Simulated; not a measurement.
**YSe: a tetragonal deformation path**

Aim: for YSe, look for other minima along a tetragonal path.

Computed with an electronic-structure code (DFT PBEsol, scalar-relativistic, plane waves, PAW, unless a step's input says otherwise).

## Step 1: The system as given

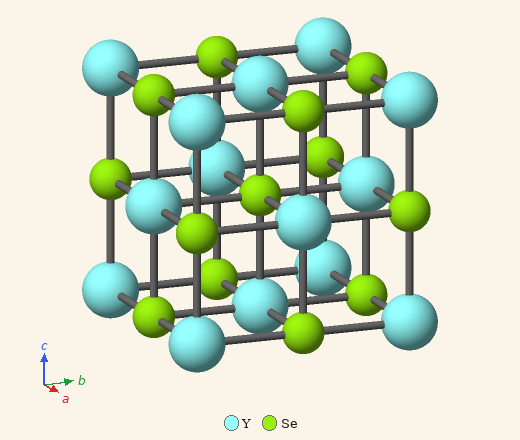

Start, viewed slightly off an axis; yttrium light teal, selenium green. Atoms on the faces are drawn again on the opposite ones. The cell drawn here is the conventional one.

Structure file:

```
Y Se
1.0
     0.00000    2.87500    2.87500
     2.87500    0.00000    2.87500
     2.87500    2.87500    0.00000
Y Se
1 1
Direct
  0.00000 0.00000 0.00000
  0.50000 0.50000 0.50000
```

No relaxation comes first: the listed cell is the starting point.

## Step 2: Zero of energy

Reference values: F = -9222.9944 eV; pressure -2.54 GPa; largest force 0.000 eV/Å; gap on the mesh none (metal). It was computed beforehand with the settings of the runs below.

## Step 3: Setting up a tetragonal deformation path

At fixed volume and fractional coordinates, lengths along (0.000, 0.000, 1.000) are scaled against those across it; ρ is that ratio over its starting value.

## Step 4: Point ρ = 0.707

File input.yaml:

```yaml
crystal:
  lattice:
    - [0.0, 3.2272408471, 2.2816592789]
    - [3.2272408471, 0.0, 2.2816592789]
    - [3.2272408471, 3.2272408471, 0.0]
  atoms:
    - { symbol: "Y", position: [0.0, 0.0, 0.0] }
    - { symbol: Se, position: [0.5, 0.5, 0.5] }
basis:
  ecutwfc: 420
kpoints:
  mp_grid: { grid: [16, 16, 16] }
hamiltonian:
  xc: pbesol
scf:
  occupations: { method: gaussian, width: 0.15 }
output:
  forces: true
  stress: true
  eigenvalues: true
```

Command:

```console
$ dft run input.yaml --threads 1 --pin off --max-ram 2560MiB --backend cpu --events-out ev --progress --plain --runs-dir out
```

What it wrote (excerpt; [...] marks lines left out):

```text
Warning: RAYON_NUM_THREADS=1 ignored (pool sized by the plan → 1); use --threads N
[...]
Pseudopotentials: kind: paw
Pseudopotential: Y, paw, valence charge 11, recommended cutoff 420 eV (normal), Y.paw
Pseudopotential: Se, paw, valence charge 16, recommended cutoff 420 eV (normal), Se.paw
Functional definition: PBEsol
[...]
Crystal: 2 atoms, lattice volume = 47.527 Å³
Basis set: ecut = 420 eV, 959 PW (Γ), exchange–correlation on 54×54×64 points (8 copies of the dense FFT grid, shifted against one another)
Bands: 18, of which v1, the nominal top of the filled ones, is band 14 counted from 1 (13 counted from 0)
Symmetry: 16 space group operations
Space group: I4/mmm (ITA 139), of the structure as read, at distance tolerance 3.6e-5 Å
k-points: 349 of 4096
[...]
SCF iter   1: F=—  HF=-9219.615792 eV  |F-HF|=—  |Δ(HF+E_count)|=         —  Δρ=5.34e-3  dr2=1.13e-2  ethr=1.77e-3  ⟨swp⟩=5.4  Hψ=30884  notcnv=0
[...]
SCF iter   6: F=-9219.613601 eV  HF=-9219.613601 eV  |F-HF|=3.77e-8  |Δ(HF+E_count)|=   4.28e-7  Δρ=1.33e-5  dr2=7.91e-8  ethr=3.70e-10  ⟨swp⟩=3.8  Hψ=26732  notcnv=0
[...]
SCF converged after 6 iterations
Free energy (F): -9219.613601 eV
[...]
E sigma→0 (E₀):  -9219.606219 eV
Entropy (-TS):   -0.014762 eV (-7.381 meV/atom)
Fermi energy:    12.267730 eV
[...]
--- Forces (eV/Å), atoms counted from 1 ---
  atom   1  Y      0.00000000     0.00000000     0.00000000
  atom   2  Se     0.00000000    -0.00000000    -0.00000000
[...]
--- Stress (GPa, compression-positive) ---
      -10.027761       0.000000       0.000000
        0.000000     -10.027761       0.000000
        0.000000       0.000000     116.690457
  P = ⅓ Tr σ = 32.2116 GPa (322.116 kbar)
--- Band table (eV; the first three rows and the last of 349) ---
  k-point 0: bands = ["-36.5636", "-36.5514", "-36.5471", "-36.5221", "-36.5221", "-30.6636", "-11.3965", "-10.6673", "-10.6673", "-2.9438", "9.1941", "9.1941", "10.3594", "11.3676", "11.6922", "11.6922", "12.1568", "14.4721"]
[...]
```

It took 16 s on 1 thread of AMD EPYC 7R43 (Zen 3), shared host; peak memory 0.57 GiB.

## Step 5: ρ = 1.414

input.yaml, as its differences from that of step 4:

```diff
@@ -2,5 +2,5 @@
   lattice:
-    - [0.0, 3.2272408471, 2.2816592789]
-    - [3.2272408471, 0.0, 2.2816592789]
-    - [3.2272408471, 3.2272408471, 0.0]
+    - [0.0, 2.5614627578, 3.6219083396]
+    - [2.5614627578, 0.0, 3.6219083396]
+    - [2.5614627578, 2.5614627578, 0.0]
   atoms:
```

Command:

```console
$ dft run input.yaml --threads 1 --pin off --max-ram 2560MiB --backend cpu --events-out ev --progress --plain --runs-dir out
```

What it wrote (excerpt; [...] marks lines left out):

```text
Warning: RAYON_NUM_THREADS=1 ignored (pool sized by the plan → 1); use --threads N
[...]
Pseudopotentials: kind: paw
Pseudopotential: Y, paw, valence charge 11, recommended cutoff 420 eV (normal), Y.paw
Pseudopotential: Se, paw, valence charge 16, recommended cutoff 420 eV (normal), Se.paw
Functional definition: PBEsol
[...]
Crystal: 2 atoms, lattice volume = 47.527 Å³
Basis set: ecut = 420 eV, 929 PW (Γ), exchange–correlation on 60×60×50 points (8 copies of the dense FFT grid, shifted against one another)
Bands: 18, of which v1, the nominal top of the filled ones, is band 14 counted from 1 (13 counted from 0)
Symmetry: 16 space group operations
Space group: I4/mmm (ITA 139), of the structure as read, at distance tolerance 3.6e-5 Å
k-points: 349 of 4096
[...]
SCF iter   1: F=—  HF=-9221.551943 eV  |F-HF|=—  |Δ(HF+E_count)|=         —  Δρ=2.81e-3  dr2=3.32e-3  ethr=1.77e-3  ⟨swp⟩=5.2  Hψ=30263  notcnv=0
[...]
SCF iter   6: F=-9221.550607 eV  HF=-9221.550607 eV  |F-HF|=7.34e-9  |Δ(HF+E_count)|=   1.31e-7  Δρ=9.63e-6  dr2=4.41e-8  ethr=3.70e-10  ⟨swp⟩=5.6  Hψ=28230  notcnv=0
[...]
SCF converged after 6 iterations
Free energy (F): -9221.550607 eV
[...]
E sigma→0 (E₀):  -9221.544926 eV
Entropy (-TS):   -0.011361 eV (-5.681 meV/atom)
Fermi energy:    12.253024 eV
[...]
--- Forces (eV/Å), atoms counted from 1 ---
  atom   1  Y     -0.00000000     0.00000000     0.00000000
  atom   2  Se     0.00000000     0.00000000     0.00000000
[...]
--- Stress (GPa, compression-positive) ---
       32.789920       0.000000       0.000000
        0.000000      32.789920       0.000000
        0.000000       0.000000      -8.654113
  P = ⅓ Tr σ = 18.9752 GPa (189.752 kbar)
--- Band table (eV; the first three rows and the last of 349) ---
  k-point 0: bands = ["-36.5767", "-36.5525", "-36.5525", "-36.5344", "-36.5083", "-30.7330", "-10.8443", "-10.8443", "-10.8297", "-2.9770", "8.9070", "9.8592", "9.8592", "10.5166", "10.5489", "13.5275", "13.5275", "13.6789"]
[...]
```

It took 15 s on 1 thread of AMD EPYC 7R43 (Zen 3), shared host; peak memory 0.57 GiB.

## Step 6: Point ρ = 0.850

input.yaml, as its differences from that of step 5:

```diff
@@ -2,5 +2,5 @@
   lattice:
-    - [0.0, 2.5614627578, 3.6219083396]
-    - [2.5614627578, 0.0, 3.6219083396]
-    - [2.5614627578, 2.5614627578, 0.0]
+    - [0.0, 3.0350431769, 2.5797867004]
+    - [3.0350431769, 0.0, 2.5797867004]
+    - [3.0350431769, 3.0350431769, 0.0]
   atoms:
```

Command:

```console
$ dft run input.yaml --threads 1 --pin off --max-ram 2560MiB --backend cpu --events-out ev --progress --plain --runs-dir out
```

What it wrote (excerpt; [...] marks lines left out):

```text
Warning: RAYON_NUM_THREADS=1 ignored (pool sized by the plan → 1); use --threads N
[...]
Pseudopotentials: kind: paw
Pseudopotential: Y, paw, valence charge 11, recommended cutoff 420 eV (normal), Y.paw
Pseudopotential: Se, paw, valence charge 16, recommended cutoff 420 eV (normal), Se.paw
Functional definition: PBEsol
[...]
Crystal: 2 atoms, lattice volume = 47.527 Å³
Basis set: ecut = 420 eV, 945 PW (Γ), exchange–correlation on 54×54×60 points (8 copies of the dense FFT grid, shifted against one another)
Bands: 18, of which v1, the nominal top of the filled ones, is band 14 counted from 1 (13 counted from 0)
Symmetry: 16 space group operations
Space group: I4/mmm (ITA 139), of the structure as read, at distance tolerance 3.6e-5 Å
k-points: 349 of 4096
[...]
SCF iter   1: F=—  HF=-9222.440853 eV  |F-HF|=—  |Δ(HF+E_count)|=         —  Δρ=2.29e-3  dr2=2.01e-3  ethr=1.77e-3  ⟨swp⟩=5.3  Hψ=28438  notcnv=0
[...]
SCF iter   6: F=-9222.439570 eV  HF=-9222.439570 eV  |F-HF|=6.14e-9  |Δ(HF+E_count)|=   1.73e-8  Δρ=5.19e-6  dr2=1.57e-8  ethr=3.70e-10  ⟨swp⟩=4.6  Hψ=21208  notcnv=0
[...]
SCF converged after 6 iterations
Free energy (F): -9222.439570 eV
[...]
E sigma→0 (E₀):  -9222.433832 eV
Entropy (-TS):   -0.011476 eV (-5.738 meV/atom)
Fermi energy:    12.520108 eV
[...]
--- Forces (eV/Å), atoms counted from 1 ---
  atom   1  Y      0.00000000     0.00000000    -0.00000000
  atom   2  Se     0.00000000     0.00000000    -0.00000000
[...]
--- Stress (GPa, compression-positive) ---
       -8.497502       0.000000       0.000000
        0.000000      -8.497502       0.000000
        0.000000       0.000000      29.985807
  P = ⅓ Tr σ = 4.3303 GPa (43.303 kbar)
--- Band table (eV; the first three rows and the last of 349) ---
  k-point 0: bands = ["-36.4942", "-36.4867", "-36.4578", "-36.4502", "-36.4502", "-30.8876", "-11.0063", "-10.8864", "-10.8864", "-2.6441", "9.4416", "9.4416", "9.9779", "11.8041", "11.9801", "11.9801", "12.7121", "13.3285"]
[...]
```

Wall time 14 s (1 thread of AMD EPYC 7R43 (Zen 3), shared host); peak memory 0.55 GiB.

## Step 7: ρ = 1.200

input.yaml, as its differences from that of step 6:

```diff
@@ -2,5 +2,5 @@
   lattice:
-    - [0.0, 3.0350431769, 2.5797867004]
-    - [3.0350431769, 0.0, 2.5797867004]
-    - [3.0350431769, 3.0350431769, 0.0]
+    - [0.0, 2.705478583, 3.2465742996]
+    - [2.705478583, 0.0, 3.2465742996]
+    - [2.705478583, 2.705478583, 0.0]
   atoms:
@@ -20 +20,5 @@
   eigenvalues: true
+  write_density: true
+  write_potential: true
+  elf: true
+  volumetric_format: npy
```

Command:

```console
$ dft run input.yaml --threads 1 --pin off --max-ram 2560MiB --backend cpu --events-out ev --progress --plain --runs-dir out
```

What it wrote (excerpt; [...] marks lines left out):

```text
Warning: RAYON_NUM_THREADS=1 ignored (pool sized by the plan → 1); use --threads N
[...]
Pseudopotentials: kind: paw
Pseudopotential: Y, paw, valence charge 11, recommended cutoff 420 eV (normal), Y.paw
Pseudopotential: Se, paw, valence charge 16, recommended cutoff 420 eV (normal), Se.paw
Functional definition: PBEsol
[...]
Crystal: 2 atoms, lattice volume = 47.527 Å³
Basis set: ecut = 420 eV, 911 PW (Γ), exchange–correlation on 60×60×54 points (8 copies of the dense FFT grid, shifted against one another)
Bands: 18, of which v1, the nominal top of the filled ones, is band 14 counted from 1 (13 counted from 0)
Symmetry: 16 space group operations
Space group: I4/mmm (ITA 139), of the structure as read, at distance tolerance 3.6e-5 Å
k-points: 349 of 4096
[...]
SCF iter   1: F=—  HF=-9222.558705 eV  |F-HF|=—  |Δ(HF+E_count)|=         —  Δρ=2.59e-3  dr2=2.55e-3  ethr=1.77e-3  ⟨swp⟩=5.4  Hψ=28817  notcnv=0
[...]
SCF iter   6: F=-9222.557331 eV  HF=-9222.557331 eV  |F-HF|=6.16e-9  |Δ(HF+E_count)|=   2.22e-8  Δρ=6.80e-6  dr2=2.71e-8  ethr=3.70e-10  ⟨swp⟩=7.9  Hψ=38693  notcnv=0
[...]
SCF converged after 6 iterations
Free energy (F): -9222.557331 eV
[...]
E sigma→0 (E₀):  -9222.550785 eV
Entropy (-TS):   -0.013091 eV (-6.545 meV/atom)
Fermi energy:    12.474089 eV
[...]
--- Forces (eV/Å), atoms counted from 1 ---
  atom   1  Y      0.00000000     0.00000000     0.00000000
  atom   2  Se    -0.00000000     0.00000000     0.00000000
[...]
--- Stress (GPa, compression-positive) ---
       11.542321       0.000000      -0.000000
        0.000000      11.542321      -0.000000
       -0.000000      -0.000000     -10.352861
  P = ⅓ Tr σ = 4.2439 GPa (42.439 kbar)
--- Band table (eV; the first three rows and the last of 349) ---
  k-point 0: bands = ["-36.4995", "-36.4787", "-36.4787", "-36.4589", "-36.4410", "-30.8861", "-10.9187", "-10.9159", "-10.9159", "-2.6696", "9.3351", "9.7029", "9.7029", "11.3813", "11.5163", "12.9525", "12.9525", "13.5009"]
[...]
```

Wall time 22 s (1 thread of AMD EPYC 7R43 (Zen 3), shared host); peak memory 0.57 GiB.

The maps below are laid out on this run's own conventional cell (a, b, c = 3.826, 3.826, 6.493 Å).

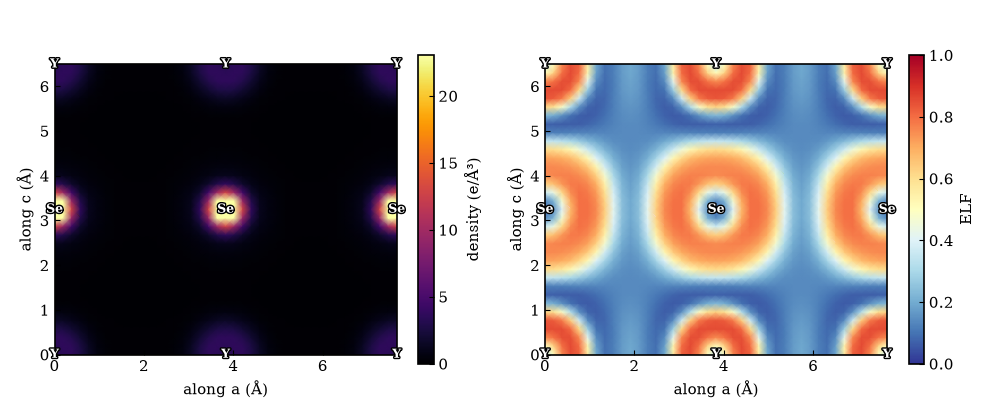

Density (left) and ELF (right) in a lattice plane of the grid's cell (edges 3.83 and 6.49 Å, at 0.000 of the third edge), which holds Y and Se. Only atoms in the plane are labelled; the density scale stops at 23.05 e/Å³. Both are smooth fields of the valence electrons: close to the nuclei they are not physical.

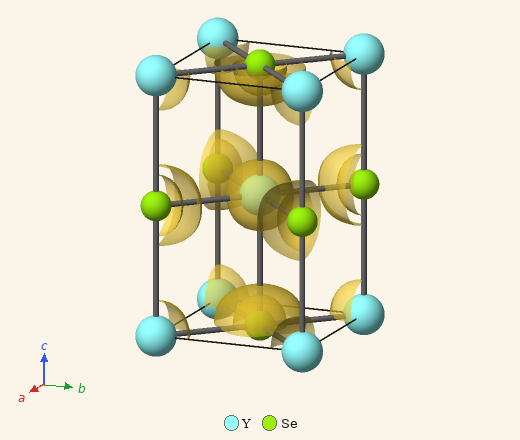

Surface of ELF = 0.75, drawn in one cell.

Outside the cores ELF peaks at 0.81 in the shell around Se, 0.8 Å from Se.

## Step 8: ρ = 0.780

File input.yaml:

```yaml
crystal:
  lattice:
    - [0.0, 3.1232468799, 2.4361325663]
    - [3.1232468799, 0.0, 2.4361325663]
    - [3.1232468799, 3.1232468799, 0.0]
  atoms:
    - { symbol: "Y", position: [0.0, 0.0, 0.0] }
    - { symbol: Se, position: [0.5, 0.5, 0.5] }
basis:
  ecutwfc: 420
kpoints:
  mp_grid: { grid: [16, 16, 16] }
hamiltonian:
  xc: pbesol
scf:
  occupations: { method: gaussian, width: 0.15 }
output:
  forces: true
  stress: true
  eigenvalues: true
```

Command:

```console
$ dft run input.yaml --threads 1 --pin off --max-ram 2560MiB --backend cpu --events-out ev --progress --plain --runs-dir out
```

What it wrote (excerpt; [...] marks lines left out):

```text
Warning: RAYON_NUM_THREADS=1 ignored (pool sized by the plan → 1); use --threads N
[...]
Pseudopotentials: kind: paw
Pseudopotential: Y, paw, valence charge 11, recommended cutoff 420 eV (normal), Y.paw
Pseudopotential: Se, paw, valence charge 16, recommended cutoff 420 eV (normal), Se.paw
Functional definition: PBEsol
[...]
Crystal: 2 atoms, lattice volume = 47.527 Å³
Basis set: ecut = 420 eV, 945 PW (Γ), exchange–correlation on 54×54×60 points (8 copies of the dense FFT grid, shifted against one another)
Bands: 18, of which v1, the nominal top of the filled ones, is band 14 counted from 1 (13 counted from 0)
Symmetry: 16 space group operations
Space group: I4/mmm (ITA 139), of the structure as read, at distance tolerance 3.6e-5 Å
k-points: 349 of 4096
[...]
SCF iter   1: F=—  HF=-9221.516374 eV  |F-HF|=—  |Δ(HF+E_count)|=         —  Δρ=2.81e-3  dr2=2.20e-3  ethr=1.77e-3  ⟨swp⟩=5.3  Hψ=30386  notcnv=0
[...]
SCF iter   6: F=-9221.516064 eV  HF=-9221.516064 eV  |F-HF|=8.17e-9  |Δ(HF+E_count)|=   3.02e-8  Δρ=6.72e-6  dr2=2.94e-8  ethr=3.70e-10  ⟨swp⟩=5.4  Hψ=27597  notcnv=0
[...]
SCF converged after 6 iterations
Free energy (F): -9221.516064 eV
[...]
E sigma→0 (E₀):  -9221.509483 eV
Entropy (-TS):   -0.013160 eV (-6.580 meV/atom)
Fermi energy:    12.420951 eV
[...]
--- Forces (eV/Å), atoms counted from 1 ---
  atom   1  Y     -0.00000000     0.00000000     0.00000000
  atom   2  Se     0.00000000    -0.00000000     0.00000000
[...]
--- Stress (GPa, compression-positive) ---
       -9.541157       0.000000      -0.000000
        0.000000      -9.541157      -0.000000
       -0.000000      -0.000000      62.423636
  P = ⅓ Tr σ = 14.4471 GPa (144.471 kbar)
--- Band table (eV; the first three rows and the last of 349) ---
  k-point 0: bands = ["-36.5092", "-36.5033", "-36.4740", "-36.4595", "-36.4595", "-30.7837", "-11.1118", "-10.7873", "-10.7873", "-2.7613", "9.3415", "9.3415", "10.4503", "11.1150", "11.8299", "11.8299", "12.4640", "13.8710"]
[...]
```

Wall time 15 s (1 thread of AMD EPYC 7R43 (Zen 3), shared host); peak memory 0.58 GiB.

## Step 9: At ρ = 1.300

input.yaml, as its differences from that of step 8:

```diff
@@ -2,5 +2,5 @@
   lattice:
-    - [0.0, 3.1232468799, 2.4361325663]
-    - [3.1232468799, 0.0, 2.4361325663]
-    - [3.1232468799, 3.1232468799, 0.0]
+    - [0.0, 2.6342484403, 3.4245229724]
+    - [2.6342484403, 0.0, 3.4245229724]
+    - [2.6342484403, 2.6342484403, 0.0]
   atoms:
```

Command:

```console
$ dft run input.yaml --threads 1 --pin off --max-ram 2560MiB --backend cpu --events-out ev --progress --plain --runs-dir out
```

What it wrote (excerpt; [...] marks lines left out):

```text
[...]
SCF converged after 6 iterations
Free energy (F): -9222.145548 eV
[...]
E sigma→0 (E₀):  -9222.139369 eV
Entropy (-TS):   -0.012359 eV (-6.179 meV/atom)
Fermi energy:    12.377466 eV
[...]
--- Forces (eV/Å), atoms counted from 1 ---
  atom   1  Y     -0.00000000     0.00000000    -0.00000000
  atom   2  Se     0.00000000     0.00000000     0.00000000
[...]
--- Stress (GPa, compression-positive) ---
       20.700331       0.000000       0.000000
        0.000000      20.700331       0.000000
        0.000000       0.000000      -9.815451
  P = ⅓ Tr σ = 10.5284 GPa (105.284 kbar)
--- Band table (eV; the first three rows and the last of 349) ---
  k-point 0: bands = ["-36.5290", "-36.5059", "-36.5059", "-36.4831", "-36.4615", "-30.8146", "-10.8800", "-10.8800", "-10.8771", "-2.7978", "9.1625", "9.7675", "9.7675", "10.9582", "10.9940", "13.2364", "13.2364", "13.6028"]
[...]
```

Wall time 15 s (1 thread of AMD EPYC 7R43 (Zen 3), shared host); peak memory 0.57 GiB.

## Step 10: At ρ = 0.920

input.yaml, as its differences from that of step 9:

```diff
@@ -2,5 +2,5 @@
   lattice:
-    - [0.0, 2.6342484403, 3.4245229724]
-    - [2.6342484403, 0.0, 3.4245229724]
-    - [2.6342484403, 2.6342484403, 0.0]
+    - [0.0, 2.9560282028, 2.7195459465]
+    - [2.9560282028, 0.0, 2.7195459465]
+    - [2.9560282028, 2.9560282028, 0.0]
   atoms:
```

Command:

```console
$ dft run input.yaml --threads 1 --pin off --max-ram 2560MiB --backend cpu --events-out ev --progress --plain --runs-dir out
```

What it wrote (excerpt; [...] marks lines left out):

```text
Warning: RAYON_NUM_THREADS=1 ignored (pool sized by the plan → 1); use --threads N
[...]
Pseudopotentials: kind: paw
Pseudopotential: Y, paw, valence charge 11, recommended cutoff 420 eV (normal), Y.paw
Pseudopotential: Se, paw, valence charge 16, recommended cutoff 420 eV (normal), Se.paw
Functional definition: PBEsol
[...]
Crystal: 2 atoms, lattice volume = 47.527 Å³
Basis set: ecut = 420 eV, 917 PW (Γ), exchange–correlation on 54×54×60 points (8 copies of the dense FFT grid, shifted against one another)
Bands: 18, of which v1, the nominal top of the filled ones, is band 14 counted from 1 (13 counted from 0)
Symmetry: 16 space group operations
Space group: I4/mmm (ITA 139), of the structure as read, at distance tolerance 3.6e-5 Å
k-points: 349 of 4096
[...]
SCF iter   1: F=—  HF=-9222.865257 eV  |F-HF|=—  |Δ(HF+E_count)|=         —  Δρ=2.39e-3  dr2=2.76e-3  ethr=1.77e-3  ⟨swp⟩=5.5  Hψ=28223  notcnv=0
[...]
SCF iter   6: F=-9222.863532 eV  HF=-9222.863532 eV  |F-HF|=1.73e-8  |Δ(HF+E_count)|=   2.33e-8  Δρ=6.42e-6  dr2=2.62e-8  ethr=3.70e-10  ⟨swp⟩=4.6  Hψ=22149  notcnv=0
[...]
SCF converged after 6 iterations
Free energy (F): -9222.863532 eV
[...]
E sigma→0 (E₀):  -9222.858046 eV
Entropy (-TS):   -0.010972 eV (-5.486 meV/atom)
Fermi energy:    12.572835 eV
[...]
--- Forces (eV/Å), atoms counted from 1 ---
  atom   1  Y      0.00000000     0.00000000     0.00000000
  atom   2  Se    -0.00000000    -0.00000000    -0.00000000
[...]
--- Stress (GPa, compression-positive) ---
       -6.516263       0.000000      -0.000000
        0.000000      -6.516263      -0.000000
       -0.000000      -0.000000      10.376230
  P = ⅓ Tr σ = -0.8854 GPa (-8.854 kbar)
--- Band table (eV; the first three rows and the last of 349) ---
  k-point 0: bands = ["-36.4845", "-36.4754", "-36.4635", "-36.4555", "-36.4555", "-30.9546", "-10.9759", "-10.9488", "-10.9488", "-2.5787", "9.5124", "9.5124", "9.7279", "12.1496", "12.1496", "12.4568", "12.8437", "12.9254"]
[...]
```

It took 15 s on 1 thread of AMD EPYC 7R43 (Zen 3), shared host; peak memory 0.57 GiB.

## Step 11: Point ρ = 1.100

input.yaml, as its differences from that of step 10:

```diff
@@ -2,5 +2,5 @@
   lattice:
-    - [0.0, 2.9560282028, 2.7195459465]
-    - [2.9560282028, 0.0, 2.7195459465]
-    - [2.9560282028, 2.9560282028, 0.0]
+    - [0.0, 2.7850967552, 3.0636064307]
+    - [2.7850967552, 0.0, 3.0636064307]
+    - [2.7850967552, 2.7850967552, 0.0]
   atoms:
```

Command:

```console
$ dft run input.yaml --threads 1 --pin off --max-ram 2560MiB --backend cpu --events-out ev --progress --plain --runs-dir out
```

What it wrote (excerpt; [...] marks lines left out):

```text
[...]
SCF converged after 6 iterations
Free energy (F): -9222.859203 eV
[...]
E sigma→0 (E₀):  -9222.853419 eV
Entropy (-TS):   -0.011567 eV (-5.783 meV/atom)
Fermi energy:    12.564024 eV
[...]
--- Forces (eV/Å), atoms counted from 1 ---
  atom   1  Y     -0.00000000    -0.00000000    -0.00000000
  atom   2  Se     0.00000000     0.00000000     0.00000000
[...]
--- Stress (GPa, compression-positive) ---
        3.835245       0.000000       0.000000
        0.000000       3.835245       0.000000
        0.000000       0.000000      -9.294067
  P = ⅓ Tr σ = -0.5412 GPa (-5.412 kbar)
--- Band table (eV; the first three rows and the last of 349) ---
  k-point 0: bands = ["-36.4844", "-36.4678", "-36.4678", "-36.4599", "-36.4454", "-30.9500", "-10.9568", "-10.9523", "-10.9523", "-2.5853", "9.4570", "9.6421", "9.6421", "11.8453", "12.2119", "12.6534", "12.6534", "13.3491"]
[...]
```

Run time: 16 s. Hardware: 1 thread of AMD EPYC 7R43 (Zen 3), shared host; peak memory 0.57 GiB.

(Part 1 of 2 ends here.)
